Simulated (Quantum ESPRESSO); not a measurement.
## Tuning a hybrid functional on BN

How does the gap of BN depend on the share of exact exchange in a hybrid functional?

Main program and level: Quantum ESPRESSO 7.5; DFT PBE, scalar-relativistic, plane waves, PseudoDojo norm-conserving pseudopotentials, table sr-pbe-0.4.1-standard, in the first sound run; inputs show where later runs differ.

## 1. The starting structure

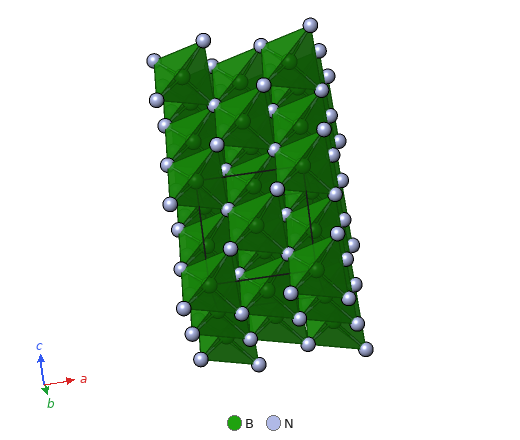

Start, viewed from a free direction; boron green, nitrogen light blue. 1×2×2 cells are drawn. This picture shows the conventional cell, with its axes. Some periodic images of atoms are drawn too.

## 2. Ground state

The semilocal ground state, on a finer mesh, as the point of departure.

scf.in reads:

```
&control
   calculation = 'scf'
   prefix = 'x'
   outdir = './tmp'
   pseudo_dir = './pseudo'
   tprnfor = .true.
   tstress = .true.
/
&system
   ibrav = 0
   nat = 2
   ntyp = 2
   ecutwfc = 84.0
   occupations = 'fixed'
   nbnd = 6
/
&electrons
   conv_thr = 1.0d-12
   mixing_beta = 0.7
   electron_maxstep = 100
/
ATOMIC_SPECIES
 B      10.8100  B.upf
 N      14.0070  N.upf
CELL_PARAMETERS angstrom
     0.000000000    1.813001000    1.813001000
     1.813001000    0.000000000    1.813001000
     1.813001000    1.813001000    0.000000000
ATOMIC_POSITIONS crystal
 B      0.000000000   0.000000000   0.000000000
 N      0.250000000   0.250000000   0.250000000
K_POINTS automatic
 12 12 12 0 0 0
```

Command:

```
$ OMP_NUM_THREADS=1 mpirun -n 4 pw.x -nk 4 -in scf.in > scf.out
```

What it wrote:

```text
Program PWSCF v.7.5

     This program is part of the open-source Quantum ESPRESSO suite
     for quantum simulation of materials; please cite
         "P. Giannozzi et al., J. Phys.:Condens. Matter 21 395502 (2009);
         "P. Giannozzi et al., J. Phys.:Condens. Matter 29 465901 (2017);
         "P. Giannozzi et al., J. Chem. Phys. 152 154105 (2020);
     in publications or presentations arising from this work. More details at

     Message from routine setup:
     using ibrav=0 with symmetry is DISCOURAGED, use correct ibrav instead

     G-vector sticks info
     --------------------
     sticks:   dense  smooth     PW     G-vecs:    dense   smooth      PW
     Sum         547     547    163                 8363     8363    1459

     Using Slab Decomposition

     bravais-lattice index     =            0
     lattice parameter (alat)  =       4.8452  a.u.
     unit-cell volume          =      80.4305 (a.u.)^3
     number of atoms/cell      =            2
     number of atomic types    =            2
     number of electrons       =         8.00
     number of Kohn-Sham states=            6
     kinetic-energy cutoff     =      84.0000  Ry
     charge density cutoff     =     336.0000  Ry
     scf convergence threshold =      1.0E-12
     mixing beta               =       0.7000
     number of iterations used =            8  plain     mixing
     Exchange-correlation= PBE
                           (   1   4   3   4   0   0   0)

     celldm(1)=   4.845202  celldm(2)=   0.000000  celldm(3)=   0.000000
     celldm(4)=   0.000000  celldm(5)=   0.000000  celldm(6)=   0.000000

     crystal axes: (cart. coord. in units of alat)
               a(1) = (   0.000000   0.707107   0.707107 )
               a(2) = (   0.707107   0.000000   0.707107 )
               a(3) = (   0.707107   0.707107   0.000000 )

     reciprocal axes: (cart. coord. in units 2 pi/alat)
               b(1) = ( -0.707107  0.707107  0.707107 )
               b(2) = (  0.707107 -0.707107  0.707107 )
               b(3) = (  0.707107  0.707107 -0.707107 )

     PseudoPot. # 1 for B  read from file:
     ./pseudo/B.upf
     Pseudo is Norm-conserving + core correction, Zval =  3.0
     Using radial grid of 1534 points,  4 beta functions with:
                l(1) =   0
                l(2) =   0
                l(3) =   1
                l(4) =   1

     PseudoPot. # 2 for N  read from file:
     ./pseudo/N.upf
     Pseudo is Norm-conserving + core correction, Zval =  5.0
     Using radial grid of 1058 points,  4 beta functions with:
                l(1) =   0
                l(2) =   0
                l(3) =   1
                l(4) =   1

     atomic species   valence    mass     pseudopotential
     B                 3.00    10.81000     B ( 1.00)
     N                 5.00    14.00700     N ( 1.00)

     24 Sym. Ops. (no inversion) found

   Cartesian axes

     site n.     atom                  positions (alat units)
         1        B      tau(   1) = (   0.0000000   0.0000000   0.0000000  )
         2        N      tau(   2) = (   0.3535534   0.3535534   0.3535534  )

     number of k points=    72
                       cart. coord. in units 2pi/alat
        k(    1) = (   0.0000000   0.0000000   0.0000000), wk =   0.0011574
        k(    2) = (   0.0589256   0.0589256  -0.0589256), wk =   0.0092593
        k(    3) = (   0.1178511   0.1178511  -0.1178511), wk =   0.0092593
        k(    4) = (   0.1767767   0.1767767  -0.1767767), wk =   0.0092593
        k(    5) = (   0.2357023   0.2357023  -0.2357023), wk =   0.0092593
        k(    6) = (   0.2946278   0.2946278  -0.2946278), wk =   0.0092593
        k(    7) = (  -0.3535534  -0.3535534   0.3535534), wk =   0.0046296
        k(    8) = (   0.1178511   0.0000000  -0.0000000), wk =   0.0069444
        k(    9) = (   0.1767767   0.0589256  -0.0589256), wk =   0.0277778
        k(   10) = (   0.2357023   0.1178511  -0.1178511), wk =   0.0277778
        k(   11) = (   0.2946278   0.1767767  -0.1767767), wk =   0.0277778
        k(   12) = (   0.3535534   0.2357023  -0.2357023), wk =   0.0277778
        k(   13) = (  -0.2946278  -0.4124790   0.4124790), wk =   0.0277778
        k(   14) = (  -0.2357023  -0.3535534   0.3535534), wk =   0.0277778
        k(   15) = (  -0.1767767  -0.2946278   0.2946278), wk =   0.0277778
        k(   16) = (  -0.1178511  -0.2357023   0.2357023), wk =   0.0277778
[...]
k(   65) = (  -0.2357023  -0.4714045   0.7071068), wk =   0.0277778
        k(   66) = (  -0.1767767  -0.4124790   0.6481812), wk =   0.0555556
        k(   67) = (  -0.1178511  -0.3535534   0.5892557), wk =   0.0277778
        k(   68) = (  -0.1178511  -0.4714045   0.7071068), wk =   0.0277778
        k(   69) = (  -0.0589256  -0.4124790   0.6481812), wk =   0.0555556
        k(   70) = (   0.0000000  -0.3535534   0.5892557), wk =   0.0277778
        k(   71) = (  -0.7071068   0.2357023   0.0000000), wk =   0.0138889
        k(   72) = (  -0.7071068   0.3535534   0.0000000), wk =   0.0069444

     Dense  grid:     8363 G-vectors     FFT dimensions: (  30,  30,  30)

     Initial potential from superposition of free atoms

     starting charge       7.9997, renormalised to       8.0000
     Starting wfcs are    8 randomized atomic wfcs

     per-process dynamical memory:    10.8 Mb

     Self-consistent Calculation

     iteration #  1     ecut=    84.00 Ry     beta= 0.70
     Davidson diagonalization with overlap
     ethr =  1.00E-02,  avg # of iterations =  3.3

     total energy              =     -26.74400951 Ry
     estimated scf accuracy    <       0.21077780 Ry

     iteration #  2     ecut=    84.00 Ry     beta= 0.70
     Davidson diagonalization with overlap
     ethr =  2.63E-03,  avg # of iterations =  2.0

     total energy              =     -26.79538910 Ry
     estimated scf accuracy    <       0.06266848 Ry

     iteration #  3     ecut=    84.00 Ry     beta= 0.70
     Davidson diagonalization with overlap
     ethr =  7.83E-04,  avg # of iterations =  1.2

     total energy              =     -26.80448272 Ry
     estimated scf accuracy    <       0.00140407 Ry

     iteration #  4     ecut=    84.00 Ry     beta= 0.70
     Davidson diagonalization with overlap
     ethr =  1.76E-05,  avg # of iterations =  6.0

     total energy              =     -26.80527539 Ry
     estimated scf accuracy    <       0.00135723 Ry

     iteration #  5     ecut=    84.00 Ry     beta= 0.70
     Davidson diagonalization with overlap
     ethr =  1.70E-05,  avg # of iterations =  2.0

     total energy              =     -26.80560618 Ry
     estimated scf accuracy    <       0.00001520 Ry

[...]
total energy              =     -26.80561293 Ry
     estimated scf accuracy    <          2.7E-10 Ry

     iteration # 11     ecut=    84.00 Ry     beta= 0.70
     Davidson diagonalization with overlap
     ethr =  3.35E-12,  avg # of iterations =  1.0

     total energy              =     -26.80561293 Ry
     estimated scf accuracy    <          7.1E-11 Ry

     iteration # 12     ecut=    84.00 Ry     beta= 0.70
     Davidson diagonalization with overlap
     ethr =  8.89E-13,  avg # of iterations =  2.1

     total energy              =     -26.80561293 Ry
     estimated scf accuracy    <          6.7E-12 Ry

     iteration # 13     ecut=    84.00 Ry     beta= 0.70
     Davidson diagonalization with overlap
     ethr =  1.00E-13,  avg # of iterations =  1.2

     End of self-consistent calculation

          k = 0.0000 0.0000 0.0000 (  1037 PWs)   bands (ev):

    -9.0968  11.0110  11.0110  11.0110  19.8434  19.8434

          k = 0.0589 0.0589-0.0589 (  1028 PWs)   bands (ev):

    -8.9291  10.1076  10.8321  10.8321  20.0367  20.1135

          k = 0.1179 0.1179-0.1179 (  1025 PWs)   bands (ev):

    -8.4321   8.0260  10.3964  10.3964  20.3264  20.7426

          k = 0.1768 0.1768-0.1768 (  1041 PWs)   bands (ev):

    -7.6294   5.5788   9.8923   9.8923  20.6148  21.3486

          k = 0.2357 0.2357-0.2357 (  1044 PWs)   bands (ev):

    -6.5841   3.2075   9.4616   9.4616  20.8696  21.6685

          k = 0.2946 0.2946-0.2946 (  1038 PWs)   bands (ev):

    -5.4864   1.2668   9.1807   9.1807  21.0408  21.7398

          k =-0.3536-0.3536 0.3536 (  1056 PWs)   bands (ev):

    -4.9178   0.4103   9.0839   9.0839  21.1003  21.7365

          k = 0.1179 0.0000-0.0000 (  1014 PWs)   bands (ev):

    -8.8733  10.4199  10.4700  10.4700  19.4961  20.5682

          k = 0.1768 0.0589-0.0589 (  1029 PWs)   bands (ev):

    -8.4862   8.7289   9.9210  10.3552  19.5356  21.1147

          k = 0.2357 0.1179-0.1179 (  1037 PWs)   bands (ev):

    -7.7849   6.4268   9.3839   9.9440  19.9926  21.5033

          k = 0.2946 0.1768-0.1768 (  1048 PWs)   bands (ev):

    -6.8155   4.0518   8.9863   9.4143  20.4577  21.7818

          k = 0.3536 0.2357-0.2357 (  1046 PWs)   bands (ev):

    -5.7086   1.9580   8.7898   8.9242  20.7804  21.8732

          k =-0.2946-0.4125 0.4125 (  1049 PWs)   bands (ev):

    -4.8778   0.6616   8.5684   8.8129  21.0355  21.8484

          k =-0.2357-0.3536 0.3536 (  1045 PWs)   bands (ev):

    -5.0764   0.9545   8.4015   9.0457  21.2929  21.7765

          k =-0.1768-0.2946 0.2946 (  1045 PWs)   bands (ev):

    -6.0777   2.6016   8.4519   9.4534  21.3570  21.7860

          k =-0.1179-0.2357 0.2357 (  1050 PWs)   bands (ev):

    -7.1638   4.8247   8.7272   9.9716  21.1027  21.3624

          k =-0.0589-0.1768 0.1768 (  1030 PWs)   bands (ev):

[...]
k =-0.0000-0.1179 0.1179 (  1025 PWs)   bands (ev):

[...]
k = 0.2357 0.0000-0.0000 (  1022 PWs)   bands (ev):

[...]
k = 0.2946 0.0589-0.0589 (  1035 PWs)   bands (ev):

[...]
k = 0.3536 0.1179-0.1179 (  1044 PWs)   bands (ev):

[...]
k = 0.4125 0.1768-0.1768 (  1044 PWs)   bands (ev):

[...]
k =-0.2357-0.4714 0.4714 (  1051 PWs)   bands (ev):

[...]
k =-0.1768-0.4125 0.4125 (  1055 PWs)   bands (ev):

[...]
k =-0.1179-0.3536 0.3536 (  1051 PWs)   bands (ev):

[...]
k =-0.0589-0.2946 0.2946 (  1048 PWs)   bands (ev):

[...]
k = 0.0000-0.2357 0.2357 (  1041 PWs)   bands (ev):

[...]
k = 0.3536 0.0000 0.0000 (  1022 PWs)   bands (ev):

[...]
k = 0.4125 0.0589-0.0589 (  1039 PWs)   bands (ev):

[...]
k = 0.4714 0.1179-0.1179 (  1048 PWs)   bands (ev):

[...]
k =-0.1768-0.5303 0.5303 (  1051 PWs)   bands (ev):

[...]
k =-0.1179-0.4714 0.4714 (  1052 PWs)   bands (ev):

[...]
k =-0.0589-0.4125 0.4125 (  1054 PWs)   bands (ev):

[...]
k = 0.0000-0.3536 0.3536 (  1049 PWs)   bands (ev):

[...]
k = 0.4714 0.0000-0.0000 (  1030 PWs)   bands (ev):

[...]
k = 0.5303 0.0589-0.0589 (  1043 PWs)   bands (ev):

[...]
k =-0.1179-0.5893 0.5893 (  1046 PWs)   bands (ev):

[...]
k =-0.0589-0.5303 0.5303 (  1044 PWs)   bands (ev):

[...]
k = 0.5893 0.0000-0.0000 (  1042 PWs)   bands (ev):

[...]
k = 0.0000-0.5893 0.5893 (  1037 PWs)   bands (ev):

[...]
k =-0.7071 0.0000 0.0000 (  1034 PWs)   bands (ev):

[...]
k = 0.2357 0.1179 0.0000 (  1024 PWs)   bands (ev):

[...]
k = 0.2946 0.1768-0.0589 (  1042 PWs)   bands (ev):

[...]
k = 0.3536 0.2357-0.1179 (  1045 PWs)   bands (ev):

[...]
k = 0.3536 0.1179 0.0000 (  1040 PWs)   bands (ev):

[...]
k = 0.4125 0.1768-0.0589 (  1046 PWs)   bands (ev):

[...]
k = 0.0000-0.2357 0.3536 (  1049 PWs)   bands (ev):

[...]
k = 0.4714 0.1179-0.0000 (  1044 PWs)   bands (ev):

[...]
k =-0.1179-0.5893 0.7071 (  1049 PWs)   bands (ev):

[...]
k =-0.0589-0.5303 0.6482 (  1047 PWs)   bands (ev):

[...]
k =-0.0000-0.4714 0.5893 (  1054 PWs)   bands (ev):

[...]
k =-0.7071 0.1179-0.0000 (  1054 PWs)   bands (ev):

[...]
k =-0.2357-0.4714 0.7071 (  1044 PWs)   bands (ev):

[...]
k =-0.1768-0.4125 0.6482 (  1049 PWs)   bands (ev):

[...]
k =-0.1179-0.3536 0.5893 (  1054 PWs)   bands (ev):

[...]
k =-0.1179-0.4714 0.7071 (  1049 PWs)   bands (ev):

    -3.8992   3.0332   5.0219   5.7912  19.0719  23.1102

          k =-0.0589-0.4125 0.6482 (  1052 PWs)   bands (ev):

    -3.4392   2.9663   4.1948   5.5484  19.9502  23.9979

          k = 0.0000-0.3536 0.5893 (  1050 PWs)   bands (ev):

    -3.5818   2.9658   4.0103   6.0231  20.5083  23.3972

          k =-0.7071 0.2357 0.0000 (  1050 PWs)   bands (ev):

    -3.3398   2.8818   4.8746   4.9241  18.8063  23.0441

          k =-0.7071 0.3536 0.0000 (  1048 PWs)   bands (ev):

    -3.2587   3.4715   4.1196   4.5737  20.6166  24.2456

     highest occupied, lowest unoccupied level (ev):    11.0110   15.5334

!    total energy              =     -26.80561293 Ry
     estimated scf accuracy    <          7.1E-13 Ry

     The total energy is the sum of the following terms:
     one-electron contribution =       4.58470450 Ry
     hartree contribution      =       3.60099899 Ry
     xc contribution           =      -8.73045362 Ry
     ewald contribution        =     -26.26086280 Ry

     convergence has been achieved in  13 iterations

     Forces acting on atoms (cartesian axes, Ry/au):

     atom    1 type  1   force =     0.00000000    0.00000000   -0.00000000
     atom    2 type  2   force =    -0.00000000    0.00000000   -0.00000000

     Total force =     0.000000     Total SCF correction =     0.000000

     Computing stress (Cartesian axis) and pressure

          total   stress  (Ry/bohr**3)                   (kbar)     P=       -7.98
  -0.00005422   0.00000000  -0.00000000           -7.98        0.00       -0.00
   0.00000000  -0.00005422   0.00000000            0.00       -7.98        0.00
  -0.00000000   0.00000000  -0.00005422           -0.00        0.00       -7.98

     Writing all to output data dir ./tmp/x.save/ :
     XML data file, charge density, pseudopotentials, collected wavefunctions

   JOB DONE.
```

Elapsed: 3.6 s, on 4 MPI ranks of Arm Neoverse V1, shared host; peak memory 0.08 GiB; 14 s of CPU time.

Numbers from this step:

```
free energy                  : -364.7089 eV
energy per atom              : -182.3545 eV
volume per atom              : 5.959 Å³
pressure                     : -0.798 GPa
gap on the ground-state mesh : 4.522 eV
```

At this level the gap is 4.52 eV on the k-mesh of the self-consistent run, which can miss the band edges.

(Continued in part 2 of 3.)

[Launcher and loader lines and one remark on files are left out of these logs.]

[Logs are printed without paths, hosts, clocks, repeated set-up lines and the standing remarks that a program may print on its own settings, such as how far it seeks lower states.]

[Hosts, paths, dates, database ids (printed as entryN), source tags and the programs' standing remarks are cut or masked in the printed files.]
